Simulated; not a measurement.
# How TiC reflects light

TiC, cubic, space group Fm3̄m (No. 225); a = 4.319 Å. The run used PBE, for independent particles, on a mesh of 14 × 14 × 14 k-points. The carriers enter as a Drude term with a damping of 0.03 eV, which is set by hand.

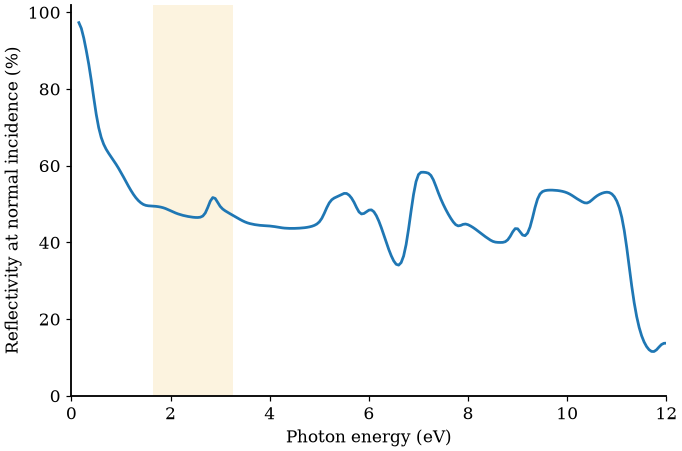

At 0.5 eV the metal reflects 73 % of the light. Within the visible range (shaded) the value runs between 46 and 52 %. The carriers alone would have a plasma energy of 3.6 eV; transitions between bands shape the curve as well.

Local fields are left out.

Unless a measurement is named, the values are calculated.

Run time: 8 s on 4 threads of Intel Xeon Platinum 8375C at 2.90GHz (Ice Lake), shared host (SCF and optical response, PBE, TiC, 2 atoms, k-mesh 12×12×12, cutoff 420 eV, dense mesh 14×14×14).
